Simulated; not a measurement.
# NaFeO2 (R-3m): phonons up a ladder of methods, part 2 of 4

Aim: how much do the phonons of NaFeO2 (R-3m) hang on the functional and the potentials, and what does each cost?

DFT PBEsol+U, scalar-relativistic, plane waves, PAW; PAW set soft_1 (the session's first sound run).

So far. Step 3 (A magnetic order at the starting cell, 8 atoms): At this level the gap is 1.83 eV on the k-mesh of the self-consistent run, which can miss the band edges. The cell carries a net spin moment of 0.00 μB and an absolute one of 9.97 μB, so the moments cancel. Step 7 (The orders compared): The start carried on is the ferromagnetic one.

## Step 8: Bringing the structure to rest

Harmonic phonons are second derivatives at a point where the forces vanish, and they are wanted at zero stress, so atoms and cell are relaxed first.

System of this step: NaFeO2 (R-3m). The structure is trigonal, space group R-3m (No. 166). Conventional cell: a = 3.018 Å, b = 3.018 Å, c = 16.011 Å, α = 90.00°, β = 90.00°, γ = 120.00°. Na has 6 O at 2.35 Å nearest. Nearest to Fe lie 6 O at 2.06 Å. Nearest to O lie 3 Fe at 2.06 Å and 3 Na at 2.35 Å. Farther neighbours and most contacts between anions are not listed.

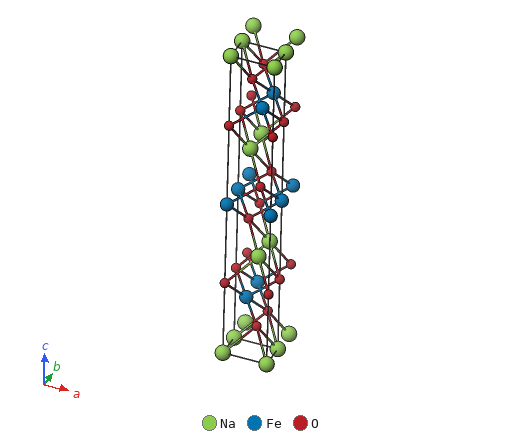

The cell of this step (sodium green, iron blue, oxygen red). Bonds to atoms that aren't drawn are left out. 1×2×1 conventional cells are drawn. Some periodic images of atoms are drawn too.

Contents of input.yaml:

```yaml
crystal:
  lattice:
    - [1.5090029946, 0.8712232851, 5.337054717]
    - [-1.5090029946, 0.8712232851, 5.337054717]
    - [0.0, -1.7424465702, 5.337054717]
  atoms:
    - { symbol: Na, position: [0.0, 0.0, 0.0] }
    - { symbol: Fe, position: [0.5, 0.5, 0.5], spin: 4.37 }
    - { symbol: O, position: [0.76513884, 0.76513884, 0.76513884], spin: 0.34 }
    - { symbol: O, position: [0.23486116, 0.23486116, 0.23486116], spin: 0.34 }
kpoints:
  mp_grid: { grid: [9, 9, 9] }
hamiltonian:
  xc: pbesol
  hubbard:
    sites: [{ species: Fe, l: d, u_eff: 5.3 }]
    projectors: ortho-atomic
  pseudopotentials: { kind: paw, paw: { folder: soft_1 }, xc_functional: pbe }
scf:
  occupations: { method: gaussian, width: 0.02 }
output:
  forces: true
  stress: true
  eigenvalues: true
  populations: true
magnetization:
  spin_polarized: true
relax:
  adjacent_minimum: "off"
  f_tol: 0.005
  max_steps: 80
  cell: { stress_tol: 0.05 }
```

Launch:

```
dft run input.yaml --threads 4 --pin off --max-ram 16384MiB --backend cpu --events-out ev --progress --plain --runs-dir out
```

Numbers of over 12 decimals in the logs are rounded to 6 here.

What it wrote:

```text
Warning: where an SCF of this run starts from atoms to list the orders of its open shells, Fe (site 1, from 0) starts with 4.00 μB on its 3d shell, in the place of the 4.37 μB that the deck gives it: its open shells can hold no more by Hund's first rule. To start from spheres of the given moment, type scf.initial_density.shell_occupations: []
[...]
Crystal: 4 atoms, lattice volume = 42.099 Å³
Basis set: ecut = 420 eV, 809 PW (Γ), FFT grids on a1−a3, a2−a3, a3, exchange–correlation on 48×48×80 points (8 copies of the dense FFT grid, shifted against one another)
Bands: 26, of which v1, the nominal top of the filled ones, is band 19 counted from 1 (18 counted from 0)
Symmetry: 12 space group operations
[...]
k-points: 85 of 729
[...]
Starting moments: Σ|m| = 5.05 μB on 3 of 4 sites
[...]
SCF iter   1: F=—  HF=-7045.219977 eV  |F-HF|=—  |Δ(HF+E_count)|=         —  Δρ=6.98e-2 (↑6.98e-2 ↓5.59e-2)  dr2=2.23e0  dr2_m=9.17e-1  M=5.000 μB ∫|m|=5.000 μB  β_m=0.30  ethr=3.10e-3  ⟨swp⟩=5.5  Hψ=17507  notcnv=0
[...]
SCF iter  18: F=-7044.861059 eV  HF=-7044.861059 eV  |F-HF|=2.51e-10  |Δ(HF+E_count)|=  1.96e-10  Δρ=7.28e-7 (↑4.63e-7 ↓7.28e-7)  dr2=2.79e-10  dr2_m=7.76e-11  M=5.000 μB ∫|m|=5.000 μB  ethr=3.72e-12  ⟨swp⟩=1.0  Hψ=9852  notcnv=0
SCF 1 converged in 18 iterations: F = -7044.861059 eV  dr2 = 2.79e-10
[...]
relax step   1: F+E_penalty+E_count = -7044.86105869 eV  Δ(F+E_penalty+E_count) = +0.000e0 eV  max|allowed force component| = 6.721e-3 eV/Å  Δτ_max = 0.0000 Å  P = +2.346 GPa  Ω = 42.099 Å³  (18 SCF iters, dr2 threshold 1.00e-7 eV, accepted)
Crystal: 4 atoms, lattice volume = 42.526 Å³
Basis set: ecut = 420 eV, 827 PW (Γ), FFT grids on a1−a3, a2−a3, a3, exchange–correlation on 48×48×80 points (8 copies of the dense FFT grid, shifted against one another)
[...]
Starting moments: Σ|m| = 5.05 μB on 3 of 4 sites; this step starts from the density that it was given
[...]
iter 1 solved again at ethr=6.36e-7 eV; its pass at ethr=3.10e-3 eV (dr2=2.35e-4 eV) is discarded
[...]
SCF iter   5: F=-7044.864388 eV  HF=-7044.864388 eV  |F-HF|=1.73e-8  |Δ(HF+E_count)|=   3.31e-6  Δρ=2.73e-5 (↑8.89e-6 ↓2.73e-5)  dr2=1.41e-7  dr2_m=9.96e-8  M=5.000 μB ∫|m|=5.000 μB  ethr=1.08e-9  ⟨swp⟩=2.9  Hψ=15084  notcnv=0
SCF 2 converged in 5 iterations: F = -7044.864388 eV  dr2 = 1.41e-7
relax step   2: F+E_penalty+E_count = -7044.86438796 eV  Δ(F+E_penalty+E_count) = -3.329e-3 eV  max|allowed force component| = 1.666e-2 eV/Å  Δτ_max = 0.0045 Å  P = +0.931 GPa  Ω = 42.526 Å³  energy of the carried Pulay correction = -1.170e-3 eV  (5 SCF iters, dr2 threshold 4.00e-7 eV, accepted)
Crystal: 4 atoms, lattice volume = 42.839 Å³
[...]
SCF iter   5: F=-7044.864512 eV  HF=-7044.864512 eV  |F-HF|=1.17e-7  |Δ(HF+E_count)|=   2.81e-6  Δρ=1.70e-5 (↑1.25e-5 ↓1.70e-5)  dr2=4.32e-8  dr2_m=6.65e-8  M=5.000 μB ∫|m|=5.000 μB  ethr=1.08e-9  ⟨swp⟩=5.2  Hψ=17666  notcnv=0
SCF 3 converged in 5 iterations: F = -7044.864512 eV  dr2 = 4.32e-8
relax step   3: F+E_penalty+E_count = -7044.86451181 eV  Δ(F+E_penalty+E_count) = -1.239e-4 eV  max|allowed force component| = 5.487e-3 eV/Å  Δτ_max = 0.0025 Å  P = -0.011 GPa  Ω = 42.839 Å³  energy of the carried Pulay correction = -2.021e-3 eV  (5 SCF iters, dr2 threshold 4.00e-7 eV, accepted)
[...]
relax step   4: F+E_penalty+E_count = -7044.86451138 eV  Δ(F+E_penalty+E_count) = +4.288e-7 eV  max|allowed force component| = 2.103e-4 eV/Å  Δτ_max = 0.0003 Å  P = -0.001 GPa  Ω = 42.840 Å³  energy of the carried Pulay correction = -2.024e-3 eV  (5 SCF iters, dr2 threshold 1.88e-9 eV, accepted)
[...]
relax step   5: F+E_penalty+E_count = -7044.86672488 eV  Δ(F+E_penalty+E_count) = -2.213e-3 eV  max|allowed force component| = 8.811e-4 eV/Å  Δτ_max = 0.0000 Å  P = +0.081 GPa  Ω = 42.840 Å³  stress off target by 8.44e-2 GPa  SCF on the basis re-selected at this cell (its energy is not comparable with the rows above)  (7 SCF iters)
[...]
relax step   6: F+E_penalty+E_count = -7044.86665495 eV  Δ(F+E_penalty+E_count) = +6.993e-5 eV  max|allowed force component| = 5.679e-5 eV/Å  Δτ_max = 0.0004 Å  P = +0.003 GPa  Ω = 42.869 Å³  energy of the carried Pulay correction = -7.767e-5 eV  (4 SCF iters, dr2 threshold 1.78e-8 eV, accepted)
[...]
SCF iter   5: F=-7044.866747 eV  HF=-7044.866747 eV  |F-HF|=2.19e-10  |Δ(HF+E_count)|=  3.27e-11  Δρ=3.21e-7 (↑3.21e-7 ↓3.19e-7)  dr2=1.45e-11  dr2_m=2.72e-11  M=5.000 μB ∫|m|=5.000 μB  ethr=1.00e-12  ⟨swp⟩=3.0  Hψ=14505  notcnv=0
SCF 7 converged in 5 iterations: F = -7044.866747 eV  dr2 = 1.45e-11
relax step   7: F+E_penalty+E_count = -7044.86674719 eV  Δ(F+E_penalty+E_count) = -9.224e-5 eV  max|allowed force component| = 3.146e-5 eV/Å  Δτ_max = 0.0000 Å  P = +0.004 GPa  Ω = 42.869 Å³  stress off target by 5.42e-3 GPa  SCF on the basis re-selected at this cell (its energy is not comparable with the rows above)  (5 SCF iters)
[...]
SCF converged after 5 iterations
Magnetization: 5.0000 μB (21.0000 up, 16.0000 down)
Absolute magnetization: 5.0002 μB (∫|ρ↑−ρ↓|, with the PAW one-centre terms)
[...]
Per-site moments (μB) at R_I (Å): [(0.00803854, 0.977110), (3.975673, 0.851757), (0.303415, 0.851757), (0.303415, 0.851757)]
Free energy (F): -7044.866747 eV
[...]
Internal energy: -7044.866747 eV  (E = F + TS)
E sigma→0 (E₀):  -7044.866747 eV
Fermi energy:    9.442665 eV
[...]
--- Forces (eV/Å), atoms counted from 1 ---
  atom   1  Na    -0.00000000    -0.00000000     0.00000000
  atom   2  Fe    -0.00000000    -0.00000000    -0.00000000
  atom   3  O      0.00000000    -0.00000000    -0.00003146
  atom   4  O      0.00000000     0.00000000     0.00003146
  max |Σ_I F_I| component: 5.06e-19 eV/Å
--- Stress (GPa, compression-positive) ---
        0.003367       0.000000      -0.000000
        0.000000       0.003367      -0.000000
       -0.000000      -0.000000       0.005417
  P = ⅓ Tr σ = 0.0041 GPa (0.041 kbar)
--- Band table (eV; the first three rows and the last of 170) ---
  k-point 0 ↑: bands = [... 15 lower, 4.9512, 7.1351, 7.2731, 7.2731, 8.4772, 8.4772, 11.9495, 15.6118, ... 3 higher]
  k-point 1 ↑: bands = [... 15 lower, 4.9256, 6.7879, 7.1919, 7.2035, 8.0341, 8.4204, 12.5969, 16.1424, ... 3 higher]
  k-point 2 ↑: bands = [... 15 lower, 4.7690, 6.0670, 6.9013, 6.9405, 7.4242, 8.3466, 13.9779, 17.1524, ... 3 higher]
  k-point 84 ↓: bands = [... 15 lower, 7.5780, 10.6223, 10.7996, 11.2482, 11.6116, 11.9150, 15.1420, 15.3945, ... 3 higher]
Occupation matrices written to <dir>
--- Relaxed structure (5 steps of the walk, 5 accepted, 2 SCFs on fresh bases) ---
  F+E_penalty+E_count = -7044.86674719 eV   max|allowed force component| = 3.146e-5 eV/Å   (the final SCF, on the basis selected at the relaxed cell)
  cell:  # Å, volume = 42.8690 Å³
    - [1.519213, 0.877118, 5.361855]
    - [-1.519213, 0.877118, 5.361855]
    - [0, -1.754236, 5.361855]
  atoms:
    - { symbol: Na, position: [0, 0, 0] }
    - { symbol: Fe, position: [0.500000, 0.500000, 0.500000] }
    - { symbol: O, position: [0.765621, 0.765621, 0.765621] }
    - { symbol: O, position: [0.234379, 0.234379, 0.234379] }
--- Löwdin populations: 4 sites ---
  site symbol       q [e]    m [muB]
     0     Na      8.2901     0.0118
     1     Fe     14.3447     4.1744
     2      O      7.0693     0.3942
     3      O      7.0693     0.3942
  spilling = 0.006122 (of n_electrons = 37.000000)
```

Elapsed: 21 s, on 4 threads of Arm Neoverse V1, shared host; peak memory 0.54 GiB.

Step by step:

```
step  energy less that of the first step (eV)  largest force component (eV/Å)  pressure (GPa)  volume (Å³)
   1                                   0.0000                          0.0067            2.35        42.10
   2                                  -0.0033                          0.0167            0.93        42.53
   3                                  -0.0035                          0.0055           -0.01        42.84
   4                                  -0.0035                          0.0002            0.00        42.84
  5*                                  -0.0057                          0.0009            0.08        42.84
   6                                  -0.0056                          0.0001            0.00        42.87
  7*                                  -0.0057                          0.0000            0.00        42.87
```

Relaxation steps marked * repeat the geometry before them on a plane-wave basis chosen anew for their cell, so energy and pressure can jump there.

The run keeps the 12 symmetry operations that it works with, so distortions that break them were not tested.

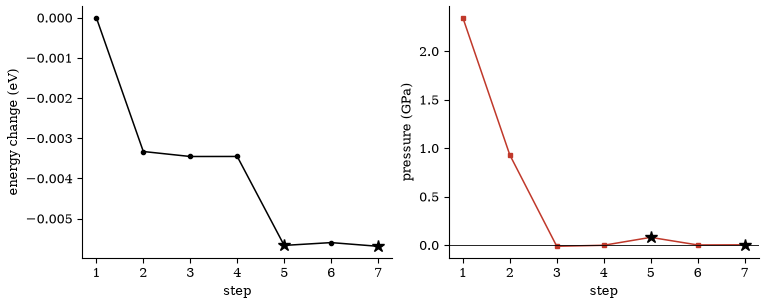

Energy and pressure along the relaxation. Stars mark steps on a basis chosen anew.

```
conventional cell, symmetrised  before   after  change
                         a (Å)   3.018   3.038  +0.7 %
                         b (Å)   3.018   3.038  +0.7 %
                         c (Å)  16.011  16.086  +0.5 %
              volume (Å³/atom)   10.52   10.72  +1.8 %
```

The relaxed structure:

```cif
data_structure
_symmetry_space_group_name_H-M 'P 1'
_symmetry_Int_Tables_number 1
_cell_length_a 5.6415
_cell_length_b 5.6415
_cell_length_c 5.6415
_cell_angle_alpha 31.244
_cell_angle_beta 31.244
_cell_angle_gamma 31.244
_cell_volume 42.87
loop_
_atom_site_label
_atom_site_type_symbol
_atom_site_fract_x
_atom_site_fract_y
_atom_site_fract_z
_atom_site_occupancy
Na1 Na 0.00000 0.00000 0.00000 1
Fe2 Fe 0.50000 0.50000 0.50000 1
O3 O 0.76562 0.76562 0.76562 1
O4 O 0.23438 0.23438 0.23438 1
```

Numbers from this step:

- absolute magnetization: 5.000 μB
- site moments: 0.008039, 3.976, 0.3034, 0.3034 μB
- pressure: 0.004050 GPa
- gap on the k-mesh: 1.810 eV
- volume per atom: 10.72 Å³
- gap by spin: 3.412, 2.515 eV
- direct gap on mesh: 1.970 eV

In this step the volume went from 10.52 to 10.72 Å³/atom.

## Step 9: Tight relaxation

Phonons need a cell at rest on their own settings, so the relaxation is repeated with tight tolerances on forces and stress, using the mesh and the filling of the phonon run that follows.

input.yaml, the sections that differ from step 8:

```yaml
crystal:
  lattice:
    - [1.5192128527, 0.8771179495, 5.3618550288]
    - [-1.5192128527, 0.8771179495, 5.3618550288]
    - [0.0, -1.7542358989, 5.3618550288]
  atoms:
    - { symbol: Na, position: [0.0, 0.0, 0.0] }
    - { symbol: Fe, position: [0.5, 0.5, 0.5], spin: 4.37 }
    - { symbol: O, position: [0.7656212941, 0.7656212941, 0.7656212941], spin: 0.33 }
    - { symbol: O, position: [0.2343787059, 0.2343787059, 0.2343787059], spin: 0.33 }
relax:
  adjacent_minimum: "off"
  f_tol: 0.001
  max_steps: 60
  cell: { stress_tol: 0.01 }
# kpoints, hamiltonian, scf, output, magnetization: as in step 8
```

What it wrote:

```text
[...]
Crystal: 4 atoms, lattice volume = 42.869 Å³
Basis set: ecut = 420 eV, 827 PW (Γ), FFT grids on a1−a3, a2−a3, a3, exchange–correlation on 48×48×80 points (8 copies of the dense FFT grid, shifted against one another)
Bands: 26, of which v1, the nominal top of the filled ones, is band 19 counted from 1 (18 counted from 0)
[...]
- { symbol: Fe, position: [0.5, 0.5, 0.5] }
    - { symbol: O, position: [0.765621, 0.765621, 0.765621] }
    - { symbol: O, position: [0.2343787059, 0.2343787059, 0.2343787059] }
--- Löwdin populations: 4 sites ---
  site symbol       q [e]    m [muB]
     0     Na      8.2901     0.0118
     1     Fe     14.3447     4.1744
     2      O      7.0693     0.3942
     3      O      7.0693     0.3942
  spilling = 0.006122 (of n_electrons = 37.000000)
[key lines of the parts left out:]
SCF converged after 8 iterations
Magnetization: 5.0000 μB (21.0000 up, 16.0000 down)
Free energy (F): -7044.866747 eV
Fermi energy:    9.442670 eV
P = ⅓ Tr σ = 0.0041 GPa (0.041 kbar)
```

The job ended after 9.4 s (4 threads; peak memory 0.53 GiB; 35 s of CPU time).

Little changed from the start: no atom moved by 0.005 Å and no cell edge by 0.1 %.

Numbers from this step:

* pressure: 0.004059 GPa

The largest force component left is 0.031 meV/Å and the pressure is 0.004 GPa, within the tolerances set. The cell now holds 10.72 Å³/atom.

(Continued in part 3 of 4.)

[Logs are printed without paths, hosts, clocks, repeated set-up lines and the standing remarks that a program may print on its own settings, such as how far it seeks lower states.]

[Hosts, paths, dates, database ids (printed as entryN), source tags and the programs' standing remarks are cut or masked in the printed files.]
